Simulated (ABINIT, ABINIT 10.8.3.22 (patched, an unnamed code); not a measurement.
# Quasiparticle gap of AlGaN2 (P3m1) in ABINIT

Wanted: ground state, empty states, screening and self-energy for AlGaN2 (P3m1).

Method: LDA and many-body steps on it, plane waves, in ABINIT 10.8.3.22 (patched build).

## (1) The structure

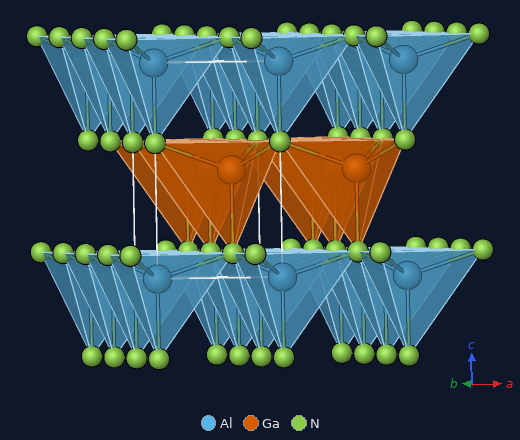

Start, viewed slightly off an axis; aluminium blue, gallium orange, nitrogen green. 2×3×1 cells are drawn. Some periodic images of atoms are drawn too.

The cell and positions are those that the Materials Project relaxed with its own functionals (PBE, PBE+U or r2SCAN), kept fixed.

## (2) Ground state

This step: ABINIT 10.8.3.22 (patched build); DFT, LDA, plane waves, norm-conserving pseudopotentials.

The ground-state density comes first.

File run.abi:

```
acell 3*1.0 Angstrom
rprim 
  3.145282644058 -0.000000000015 0.000000000000
  -1.572641322016 2.723894671844 0.000000000000
  0.000000000000 0.000000000000 5.096893730000
ntypat 3
znucl 13 31 7
natom 4
typat 1 2 3 3
xred 
  0.000000000000 0.000000000000 0.999263770000
  0.666666666667 0.333333333333 0.497174210000
  0.666666666667 0.333333333333 0.111803640000
  0.000000000000 0.000000000000 0.628158390000
pp_dirpath "pseudos"
pseudos "Al.upf, Ga.upf, N.upf"
ecut 36
ngkpt 6 6 4
nshiftk 1
shiftk 0 0 0
kptopt 1
chksymbreak 0
nband 19
occopt 1
tolvrs 1e-10
nstep 60
prtwf 0
optforces 0
optstress 0
indata_prefix "in"
outdata_prefix "out"
tmpdata_prefix "tmp"
```

Launch:

```bash
$ abinit run.abi > log
```

Numbers of over 12 decimals in the logs are rounded to 6 here.

Output:

```text
.Version 10.8.3.22 of ABINIT. v10.8.2 released Aug 2026.

 Symmetries : space group P3 m 1 (#156); Bravais hP (primitive hexag.)
================================================================================
 Values of the parameters that define the memory need of the present run
     intxc =       0    ionmov =       0      iscf =       7    lmnmax =       6
     lnmax =       6     mgfft =      54  mpssoang =       3    mqgrid =    3001
     natom =       4  nloc_mem =       1    nspden =       1   nspinor =       1
    nsppol =       1      nsym =       6    n1xccc =    2501    ntypat =       3
    occopt =       1   xclevel =       1
-    mband =          19        mffmem =           1         mkmem =          24
       mpw =        3066          nfft =       69984          nkpt =          24
================================================================================
  Rough estimation (10% accuracy) of disk space for files :
================================================================================

--------------------------------------------------------------------------------
------------- Echo of variables that govern the present computation ------------
--------------------------------------------------------------------------------
 -outvars: echo values of preprocessed input variables --------
            acell      1.8897261259E+00  1.8897261259E+00  1.8897261259E+00 Bohr

      chksymbreak           0
             ecut      3.60000000E+01 Hartree
-          fftalg         112

              ixc       -1012
              kpt      0.00000000E+00  0.00000000E+00  0.00000000E+00
                       1.66666667E-01  0.00000000E+00  0.00000000E+00
                       3.33333333E-01  0.00000000E+00  0.00000000E+00
                       5.00000000E-01  0.00000000E+00  0.00000000E+00
                       1.66666667E-01  1.66666667E-01  0.00000000E+00
                       3.33333333E-01  1.66666667E-01  0.00000000E+00
                       3.33333333E-01  3.33333333E-01  0.00000000E+00
                       0.00000000E+00  0.00000000E+00  2.50000000E-01
                       1.66666667E-01  0.00000000E+00  2.50000000E-01
   [... 13 further rows ...]
                       3.33333333E-01  1.66666667E-01  5.00000000E-01
                       3.33333333E-01  3.33333333E-01  5.00000000E-01
         kptrlatt        6    0    0      0    6    0      0    0    4
          kptrlen      3.56623367E+01
P           mkmem          24
            natom           4
            nband          19
            ngfft          36      36      54
             nkpt          24
            nstep          60
             nsym           6
           ntypat           3
              occ      2.000000  2.000000  2.000000  2.000000  2.000000  2.000000
                       2.000000  2.000000  2.000000  2.000000  2.000000  2.000000
                       2.000000  0.000000  0.000000  0.000000  0.000000  0.000000
                       0.000000
        optforces           0
        optstress           0
            prtwf           0
            rprim      3.1452826441E+00 -1.5000000000E-11  0.0000000000E+00
[...]
spgroup         156

           tolvrs      1.00000000E-10

             xred      0.0000000000E+00  0.0000000000E+00  9.9926377000E-01
[...]
znucl       13.00000   31.00000    7.00000

================================================================================

 chkinp: Checking input parameters for consistency.

================================================================================
== DATASET  1 ==================================================================
-   mpi_nproc: 1, omp_nthreads: -1 (-1 if OMP is not activated)

--- !DatasetInfo
iteration_state: {dtset: 1, }
dimensions: {natom: 4, nkpt: 24, mband: 19, nsppol: 1, nspinor: 1, nspden: 1, mpw: 3066, }
cutoff_energies: {ecut:  36.0, pawecutdg:  -1.0, }
electrons: {nelect:   2.60000000E+01, charge:   0.00000000E+00, occopt:   1.00000000E+00, tsmear:   1.00000000E-02, }

 Real(R)+Recip(G) space primitive vectors, cartesian coordinates (Bohr,Bohr^-1):
 R(1)=  5.9437228  0.0000000  0.0000000  G(1)=  0.1682447  0.0971361  0.0000000
 R(2)= -2.9718614  5.1474149  0.0000000  G(2)=  0.0000000  0.1942723  0.0000000
 R(3)=  0.0000000  0.0000000  9.6317332  G(3)=  0.0000000  0.0000000  0.1038235
 Unit cell volume ucvol=  2.9468102E+02 bohr^3
 Angles (23,13,12)=  9.00000000E+01  9.00000000E+01  1.20000000E+02 degrees

 getcut: wavevector=  0.0000  0.0000  0.0000  ngfft=  36  36  54
         ecut(hartree)=     36.000   => boxcut(ratio)=   2.07574

--- Pseudopotential description ------------------------------------------------
- Al Generated using ONCVPSP code by D. R. Hamann
- 13.00000   3.00000  180309                  znucl, zion, pspdat
12 -1012 2 -1 1854                            pspcod,pspxc,lmax,lloc,mmax
     nproj     2     2     2
  pspatm : epsatm=    0.57439143
         --- l  ekb(1:nproj) -->
[...]
pspatm: atomic psp has been read  and splines computed

- Ga Generated using ONCVPSP code by D. R. Hamann
- 31.00000  13.00000  180309                  znucl, zion, pspdat
12 -1012 2 -1 1858                            pspcod,pspxc,lmax,lloc,mmax
     nproj     2     2     2
  pspatm : epsatm=   24.58383104
         --- l  ekb(1:nproj) -->
[...]
pspatm: atomic psp has been read  and splines computed

- N Generated using ONCVPSP code by D. R. Hamann
-  7.00000   5.00000  180309                  znucl, zion, pspdat
12 -1012 1 -1 1058                            pspcod,pspxc,lmax,lloc,mmax
     nproj     2     2     0
  pspatm : epsatm=    5.30777321
         --- l  ekb(1:nproj) -->
[...]
pspatm: atomic psp has been read  and splines computed

   9.30117991E+02                                ecore*ucvol(ha*bohr**3)
--------------------------------------------------------------------------------

_setup2: Arith. and geom. avg. npw (full set) are    3041.521    3041.501

================================================================================

--- !BeginCycle
iteration_state: {dtset: 1, }
solver: {iscf: 7, nstep: 60, nline: 4, wfoptalg: 0, }
tolerances: {tolvrs: 1.00E-10, }

     iter   Etot(hartree)      deltaE(h)  residm     vres2
 ETOT  1  -98.321574550965    -9.832E+01 5.670E-01 1.997E+03
 ETOT  2  -99.191325458548    -8.698E-01 6.864E-02 1.807E+03
 ETOT  3  -99.611248018593    -4.199E-01 1.969E-02 3.525E+01
 ETOT  4  -99.614729932976    -3.482E-03 2.802E-02 1.032E+01
 ETOT  5  -99.615628148352    -8.982E-04 5.236E-03 1.037E+00
 ETOT  6  -99.615759516528    -1.314E-04 3.251E-03 1.091E-01
 ETOT  7  -99.615768562745    -9.046E-06 5.129E-04 4.672E-02
 ETOT  8  -99.615771301844    -2.739E-06 5.459E-04 3.574E-03
 ETOT  9  -99.615771604579    -3.027E-07 1.797E-04 1.488E-04
 ETOT 10  -99.615771617104    -1.253E-08 1.997E-04 1.566E-06
 ETOT 11  -99.615771617233    -1.288E-10 5.599E-05 4.408E-08
 ETOT 12  -99.615771617241    -8.043E-12 6.712E-05 4.347E-10
 ETOT 13  -99.615771617239     2.046E-12 1.732E-05 2.276E-11

 At SCF step   13       vres2   =  2.28E-11 < tolvrs=  1.00E-10 =>converged.

--- !ResultsGS
iteration_state: {dtset: 1, }
comment   : Summary of ground state results
lattice_vectors:
- [  5.9437228,  -0.0000000,   0.0000000, ]
- [ -2.9718614,   5.1474149,   0.0000000, ]
- [  0.0000000,   0.0000000,   9.6317332, ]
lattice_lengths: [   5.94372,    5.94372,    9.63173, ]
lattice_angles: [ 90.000,  90.000, 120.000, ] # degrees, (23, 13, 12)
lattice_volume:   2.9468102E+02
convergence: {deltae:  2.046E-12, res2:  2.276E-11, residm:  1.732E-05, diffor:  0.000E+00, }
etotal    :  -9.96157716E+01
entropy   :   0.00000000E+00
fermie    :   1.97749392E-01
cartesian_stress_tensor: null
pressure_GPa: null
xred      :
- [  0.0000E+00,   0.0000E+00,   9.9926E-01, Al]
- [  6.6667E-01,   3.3333E-01,   4.9717E-01, Ga]
- [  6.6667E-01,   3.3333E-01,   1.1180E-01,  N]
- [  0.0000E+00,   0.0000E+00,   6.2816E-01,  N]
cartesian_forces: null
force_length_stats: {min: null, max: null, mean: null, }

 Integrated electronic density in atomic spheres:
 ------------------------------------------------
 Atom  Sphere_radius  Integrated_density
[...]
================================================================================

 ----iterations are completed or convergence reached----

 Mean square residual over all n,k,spin=   87.956E-09; max=  17.319E-06
 reduced coordinates (array xred) for    4 atoms
       0.000000000000      0.000000000000      0.999263770000
       0.666666666667      0.333333333333      0.497174210000
       0.666666666667      0.333333333333      0.111803640000
       0.000000000000      0.000000000000      0.628158390000
 rms dE/dt=  0.0000E+00; max dE/dt=  0.0000E+00; dE/dt below (all hartree)
    1       0.000000000000      0.000000000000      0.000000000000
    2       0.000000000000      0.000000000000      0.000000000000
    3       0.000000000000      0.000000000000      0.000000000000
    4       0.000000000000      0.000000000000      0.000000000000

 cartesian coordinates (angstrom) at end:
    1      0.000000     0.000000     5.093141
    2      1.572641     0.907965     2.534044
    3      1.572641     0.907965     0.569851
    4      0.000000     0.000000     3.201657
 length scales=  1.889726125908  1.889726125908  1.889726125908 bohr
              =  1.000000000000  1.000000000000  1.000000000000 angstroms
 prteigrs : about to open file out_EIG
 Fermi (or HOMO) energy (hartree) =   0.19775   Average Vxc (hartree)=  -0.42719
 Eigenvalues (hartree) for nkpt=  24  k points:
 kpt#   1, nband= 19, wtk=  0.00694, kpt=  0.0000  0.0000  0.0000 (reduced coord)
  -0.37211   -0.32898   -0.29329   -0.29329   -0.28342   -0.28342   -0.24748   -0.04649
   0.15754    0.15754    0.19356    0.19775    0.19775    0.30510    0.39925    0.54992
   0.58010    0.58010    0.62871
 prteigrs : prtvol=0 or 1, do not print more k-points.

--- !EnergyTerms
iteration_state     : {dtset: 1, }
comment             : Components of total free energy in Hartree
kinetic             :  7.81519700605981E+01
hartree             :  3.13544589930349E+01
xc                  : -2.79130213179606E+01
Ewald energy        : -6.20261153337129E+01
psp_core            :  3.15635523613426E+00
local_psp           : -8.22883533729018E+01
non_local_psp       : -4.00510658824308E+01
total_energy        : -9.96157716172389E+01
total_energy_eV     : -2.71068323766812E+03
band_energy         : -2.97128092137858E+00

== END DATASET(S) ==============================================================
================================================================================

 -outvars: echo values of variables after computation  --------
           etotal     -9.9615771617E+01
            nband          19
             nkpt          24
          spgroup         156
 [... the other variables as echoed above ...]

 Calculation completed.
```

It took 89 s on 1 MPI rank of Arm Neoverse N1, shared host; peak memory 0.09 GiB.

This step gave:

```yaml
total_energy: -2710.6832 eV
gap: 2.921 eV
k_of_the_valence_top: 0, 0, 0
k_of_the_conduction_bottom: 0, 0, 0
least_direct_gap: 2.921 eV
```

The gap is direct, at Γ.

(Continued in part 2 of 3.)

[Paths, hosts, dates, memory and timing lines, banners, echoed tables and standing remarks are left out of the program output.]

[Logs are printed without paths, hosts, clocks, repeated set-up lines and the standing remarks that a program may print on its own settings, such as how far it seeks lower states.]

[Runs of the session that timed out or met a known fault of the program may be left out.]

[Hosts, paths, dates, database ids (printed as entryN), source tags and the programs' standing remarks are cut or masked in the printed files.]

[G0W0 gaps are taken among the corrected bands and points alone; a level outside them can change the order at an edge.]

[Where the unnamed code stands beside ABINIT at settings called matched, ABINIT's density can come from a denser mesh and the files from another edition; pairs whose starting gaps differed by over 0.03 eV were left out, so agreement reads better than it is.]
